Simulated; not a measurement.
## KSrHfSbO$_{6}$: geometry relaxation (part 1 of 2)

- system: KSrHfSbO$_{6}$ (F-43m, 10 atoms in the cell)
- method: DFT, r2SCAN, plane waves, PAW, no spin polarisation

The structure derives from a Materials Project entry.

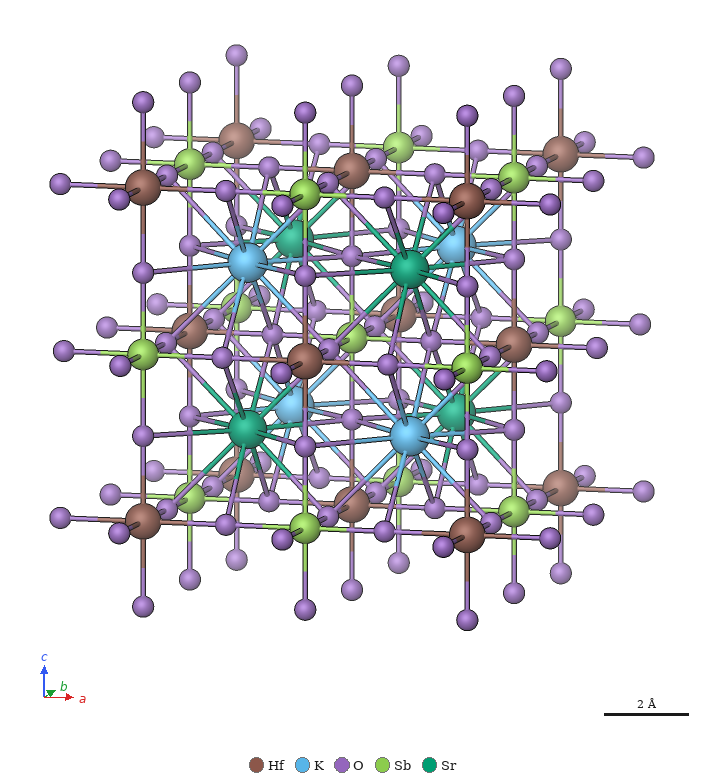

Fig. 1: The input geometry (ball-and-stick view of the cell 4 times as large as that of the calculation, set on its symmetry axes, seen slightly off an axis; bonded neighbours outside the cell are drawn too).

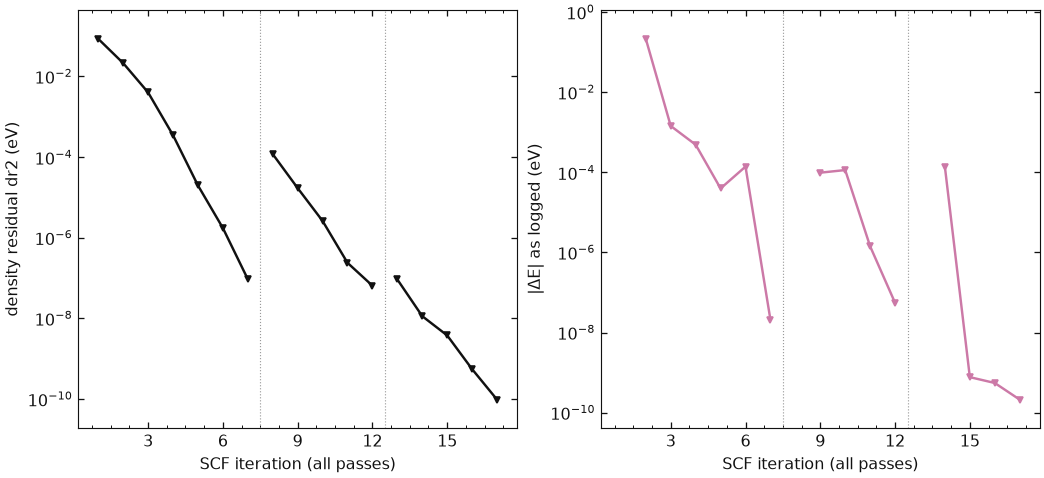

Fig. 2: Convergence of the self-consistent field: density residual dr2 and size of the energy change against the SCF iteration. The dotted lines part the SCF passes of the relaxation: geometry steps, rejected trials and re-solves on a re-selected basis. The passes take 7, 5 and 5 iterations.

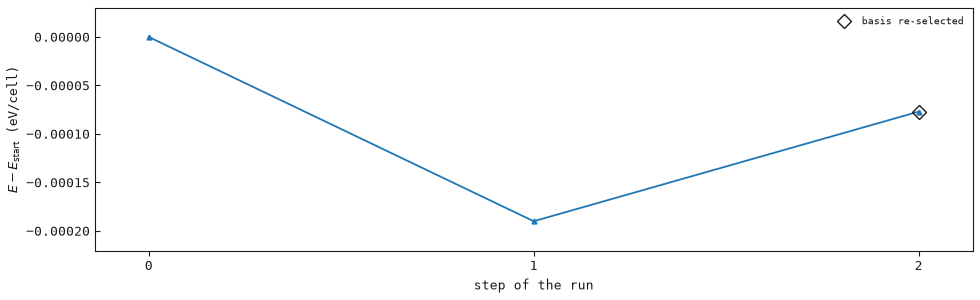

Fig. 3: Progress of the relaxation, step by step (the first geometry is step 0 here and step 1 in the log). The atoms keep their places relative to the cell (all moves are under 0.005 Å). Cell: a = b = c 8.085 → 8.082 Å (0.0 %). Volume −0.1 %. The space group stays F-43m (No. 216). Over 1 geometry step the energy falls by 0.2 meV per cell of the calculation. Largest force component: 0.026 eV/Å at the start, 0.0078 eV/Å at the end. The pressure goes from −0.18 to 0.06 GPa. A last SCF at the same geometry on a re-selected plane-wave basis shifts the energy by +0.1 meV per cell of the calculation.

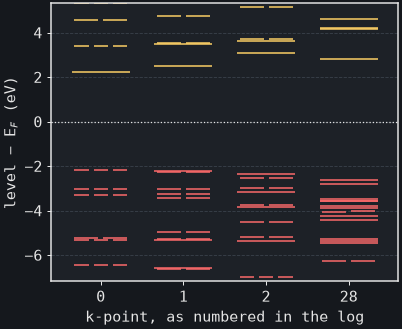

Fig. 4: Kohn–Sham levels near the Fermi level (dotted) at the few k-points that the log prints; levels within 0.02 eV of each other stand side by side. Among these points the highest filled and lowest empty levels are 4.43 eV apart; the gap on the full mesh, 4.38 eV, has an edge at a point that isn't printed.

These pictures come from the run below.

### Input file
```yaml
crystal:
  lattice:
    - [0.0, 4.0427226241, 4.0427226241]
    - [4.0427226241, 0.0, 4.0427226241]
    - [4.0427226241, 4.0427226241, 0.0]
  atoms:
    - { symbol: Hf, position: [0.0, 0.0, 0.0] }
    - { symbol: K, position: [0.25, 0.25, 0.25] }
    - { symbol: O, position: [0.744498623, 0.255501377, 0.255501377] }
    - { symbol: O, position: [0.255501377, 0.744498623, 0.744498623] }
    - { symbol: O, position: [0.255501377, 0.744498623, 0.255501377] }
    - { symbol: O, position: [0.744498623, 0.255501377, 0.744498623] }
    - { symbol: O, position: [0.255501377, 0.255501377, 0.744498623] }
    - { symbol: O, position: [0.744498623, 0.744498623, 0.255501377] }
    - { symbol: Sb, position: [0.5, 0.5, 0.5] }
    - { symbol: Sr, position: [0.75, 0.75, 0.75] }
basis:
  ecutwfc: 500
kpoints:
  mp_grid: { grid: [8, 8, 8] }
hamiltonian:
  xc: r2scan
scf:
  occupations: { method: methfessel_paxton, width: 0.01 }
output:
  forces: true
  eigenvalues: true
  stress: true
relax:
  adjacent_minimum: "off"
  f_tol: 0.01
  max_steps: 50
  cell: { stress_tol: 0.1 }
```

Command:
```bash
dft run input.yaml --threads 8 --pin off --max-ram 14336MiB --backend cpu --events-out ev --progress --plain --runs-dir out
```

### The program's output
```
Engine: dft, aarch64-unknown-linux-gnu
Pseudopotentials: kind: paw
Pseudopotential: Hf, paw, valence charge 26, recommended cutoff 500 eV (meta_gga), Hf.paw
Pseudopotential: K, paw, valence charge 9, recommended cutoff 500 eV (meta_gga), K.paw
Pseudopotential: O, paw, valence charge 6, recommended cutoff 500 eV (meta_gga), O.paw
Pseudopotential: Sb, paw, valence charge 15, recommended cutoff 500 eV (meta_gga), Sb.paw
Pseudopotential: Sr, paw, valence charge 10, recommended cutoff 500 eV (meta_gga), Sr.paw
Functional definition: r2SCAN
  parameter k0 = 0.174
  parameter k1 = 0.065
  parameter a1 = 4.9479
  exchange = r2scan_x(k0 = k0, k1 = k1, a1 = a1)
  correlation = r2scan_c
Crystal: 10 atoms, lattice volume = 132.145 Å³
Basis set: ecut = 500 eV, 3383 PW (Γ), exchange–correlation on 180×180×180 points (64 copies of the dense FFT grid, shifted against one another)
Bands: 58, of which v1, the nominal top of the filled ones, is band 48 counted from 1 (47 counted from 0)
Symmetry: 24 space group operations
Space group: F-43m (ITA 216), of the structure as read, at distance tolerance 5.1e-5 Å
k-points: 29 of 512 (time reversal used)
Non-local potential: Hf, projectors of the file, l = 0: 3, l = 1: 2, l = 2: 2, l = 3: 3
Non-local potential: K, projectors of the file, l = 0: 3, l = 1: 2, l = 2: 2
Non-local potential: O, projectors of the file, l = 0: 2, l = 1: 2, l = 2: 1
Non-local potential: Sb, projectors of the file, l = 0: 2, l = 1: 2, l = 2: 2, l = 3: 2
Non-local potential: Sr, projectors of the file, l = 0: 3, l = 1: 2, l = 2: 2
PAW form: soft (Blöchl's): semilocal exchange-correlation on the pseudo side does not see the compensation charge
PAW frozen core: Hf, regenerated for the run's functional (the file was generated under x = pbe(κ = 0.804, μ = 0.2195149727645171), c = pbe(β = 0.06672455060314922))
PAW frozen core: K, regenerated for the run's functional (the file was generated under x = pbe(κ = 0.804, μ = 0.2195149727645171), c = pbe(β = 0.06672455060314922))
PAW frozen core: O, regenerated for the run's functional (the file was generated under x = pbe(κ = 0.804, μ = 0.2195149727645171), c = pbe(β = 0.06672455060314922))
PAW frozen core: Sb, regenerated for the run's functional (the file was generated under x = pbe(κ = 0.804, μ = 0.2195149727645171), c = pbe(β = 0.06672455060314922))
PAW frozen core: Sr, regenerated for the run's functional (the file was generated under x = pbe(κ = 0.804, μ = 0.2195149727645171), c = pbe(β = 0.06672455060314922))
PAW one-centre angular grid: Hf, 974 points (default); XC on 160 Gauss nodes
PAW one-centre angular grid: K, 302 points (default); XC on 160 Gauss nodes
PAW one-centre angular grid: O, 302 points (default); XC on 160 Gauss nodes
PAW one-centre angular grid: Sb, 590 points (default); XC on 160 Gauss nodes
PAW one-centre angular grid: Sr, 302 points (default); XC on 160 Gauss nodes
Initial density: superposition of atomic densities (neutral atoms: chi_scale 0, normalization atom), corrected by the library's trained network
Initial wavefunctions: pseudopotential atomic-orbital guess
Functional: x = r2scan, c = r2scan; τ floored in thin density (d = 2e-4 eV/Å³)
SCF iter   1: F=—  HF=-30752.905170 eV  |F-HF|=—  |Δ(HF+E_count)|=         —  Δρ=8.73e-3  dr2=8.56e-2  dr2_τ=4.63e-1  ethr=1.77e-3  ⟨swp⟩=8.1  Hψ=7689  notcnv=0  defer=3
preconditioner: auto → Resta (q_TF=auto, 2.587 Å⁻¹)  ε∞=3.4  [insulator: Δε(μ)=4.430 eV  Ē_g=19.822 eV  σ=0.010 eV  W_gap=1.00  n_scr=50 (ndim 8)  ℏωp=31.0 eV  f_vac=0.016  D(μ)=0.00/eV (n_scr^D=0)  ε∞_Penn≈3.4]
SCF iter   2: F=—  HF=-30753.120688 eV  |F-HF|=—  |Δ(HF+E_count)|=   2.16e-1  S|Δr|=    0.00e0  Δρ=5.09e-3  dr2=2.14e-2  dr2_τ=2.40e-3  ethr=8.92e-5  ⟨swp⟩=3.0  Hψ=3529  notcnv=0  defer=171
SCF iter   3: F=—  HF=-30753.119244 eV  |F-HF|=—  |Δ(HF+E_count)|=   1.44e-3  S|Δr|=    0.00e0  Δρ=2.59e-3  dr2=4.02e-3  dr2_τ=5.74e-4  ethr=2.22e-5  ⟨swp⟩=2.3  Hψ=2597  notcnv=0  defer=171
SCF iter   4: F=—  HF=-30753.118754 eV  |F-HF|=—  |Δ(HF+E_count)|=   4.90e-4  S|Δr|=    0.00e0  Δρ=5.20e-4  dr2=3.50e-4  dr2_τ=9.64e-5  ethr=4.19e-6  ⟨swp⟩=2.0  Hψ=3023  notcnv=0  defer=171
SCF iter   5: F=—  HF=-30753.118714 eV  |F-HF|=—  |Δ(HF+E_count)|=   3.96e-5  S|Δr|=    0.00e0  Δρ=1.72e-4  dr2=1.99e-5  dr2_τ=3.47e-6  ethr=3.64e-7  ⟨swp⟩=2.0  Hψ=2840  notcnv=0  defer=171
SCF iter   6: F=—  HF=-30753.118853 eV  |F-HF|=—  |Δ(HF+E_count)|=   1.39e-4  S|Δr|=    0.00e0  Δρ=3.84e-5  dr2=1.75e-6  dr2_τ=1.76e-7  ethr=2.08e-8  ⟨swp⟩=2.0  Hψ=2323  notcnv=0  defer=171
SCF iter   7: F=-30753.118853 eV  HF=-30753.118853 eV  |F-HF|=4.76e-8  |Δ(HF+E_count)|=   2.08e-8  S|Δr|=    0.00e0  Δρ=7.96e-6  dr2=9.45e-8  dr2_τ=8.63e-9  ethr=1.04e-10  ⟨swp⟩=11.0  Hψ=9708  notcnv=0
SCF 1 converged in 7 iterations: F = -30753.118853 eV  dr2 = 9.45e-8
  greatest PAW one-centre occupation: 0.999 electrons in one spin orbital (limit 2), on the Hf atom at site 0 (counted from 0), in its partial waves of l = 3
relax step   1: F+E_penalty+E_count = -30753.11885313 eV  Δ(F+E_penalty+E_count) = +0.000e0 eV  max|allowed force component| = 2.612e-2 eV/Å  Δτ_max = 0.0000 Å  P = -0.180 GPa  Ω = 132.145 Å³  (7 SCF iters, dr2 threshold 1.00e-7 eV, accepted)
Crystal: 10 atoms, lattice volume = 131.960 Å³
Initial density: handed on by an earlier stage of this run
Initial wavefunctions: those handed on with the density
iter 1 solved again at ethr=1.35e-7 eV; its pass at ethr=3.10e-3 eV (dr2=1.29e-4 eV) is discarded
SCF iter   1: F=—  HF=-30753.118832 eV  |F-HF|=—  |Δ(HF+E_count)|=         —  Δρ=2.02e-4  dr2=1.19e-4  dr2_τ=3.32e-4  ethr=1.35e-7  ⟨swp⟩=2.3  Hψ=6757  notcnv=0
preconditioner: auto → Resta (q_TF=auto, 2.587 Å⁻¹)  ε∞=3.5  [insulator: Δε(μ)=4.381 eV  Ē_g=19.736 eV  σ=0.010 eV  W_gap=1.00  n_scr=50 (ndim 8)  ℏωp=31.0 eV  f_vac=0.016  D(μ)=0.00/eV (n_scr^D=0)  ε∞_Penn≈3.5]
SCF iter   2: F=—  HF=-30753.118930 eV  |F-HF|=—  |Δ(HF+E_count)|=   9.81e-5  S|Δr|=    0.00e0  Δρ=1.02e-4  dr2=1.71e-5  dr2_τ=1.23e-6  ethr=1.24e-7  ⟨swp⟩=2.0  Hψ=2542  notcnv=0
SCF iter   3: F=—  HF=-30753.119045 eV  |F-HF|=—  |Δ(HF+E_count)|=   1.14e-4  S|Δr|=    0.00e0  Δρ=4.74e-5  dr2=2.62e-6  dr2_τ=5.03e-7  ethr=1.78e-8  ⟨swp⟩=2.1  Hψ=2696  notcnv=0
SCF iter   4: F=—  HF=-30753.119043 eV  |F-HF|=—  |Δ(HF+E_count)|=   1.42e-6  S|Δr|=    0.00e0  Δρ=1.60e-5  dr2=2.40e-7  dr2_τ=2.18e-8  ethr=2.73e-9  ⟨swp⟩=2.0  Hψ=2990  notcnv=0
SCF iter   5: F=-30753.119043 eV  HF=-30753.119043 eV  |F-HF|=5.48e-8  |Δ(HF+E_count)|=   5.52e-8  S|Δr|=    0.00e0  Δρ=6.94e-6  dr2=6.50e-8  dr2_τ=8.95e-9  ethr=8.41e-11  ⟨swp⟩=8.4  Hψ=8349  notcnv=0
SCF 2 converged in 5 iterations: F = -30753.119043 eV  dr2 = 6.50e-8
relax step   2: F+E_penalty+E_count = -30753.11904310 eV  Δ(F+E_penalty+E_count) = -1.900e-4 eV  max|allowed force component| = 7.862e-3 eV/Å  Δτ_max = 0.0008 Å  P = +0.062 GPa  Ω = 131.960 Å³  energy of the carried Pulay correction = +7.678e-5 eV  (5 SCF iters, dr2 threshold 8.08e-8 eV, accepted)
Initial wavefunctions: pseudopotential atomic-orbital guess (no wavefunctions were taken with the density)
iter 1 solved again at ethr=3.32e-7 eV; its pass at ethr=3.10e-3 eV (dr2=3.19e-4 eV) is discarded
```

The run behind this (10 atoms in its input) took 16 s on 8 threads of Arm Neoverse V2, with a peak memory of 1.1 GiB. The host was shared with other jobs. The program was a development build.
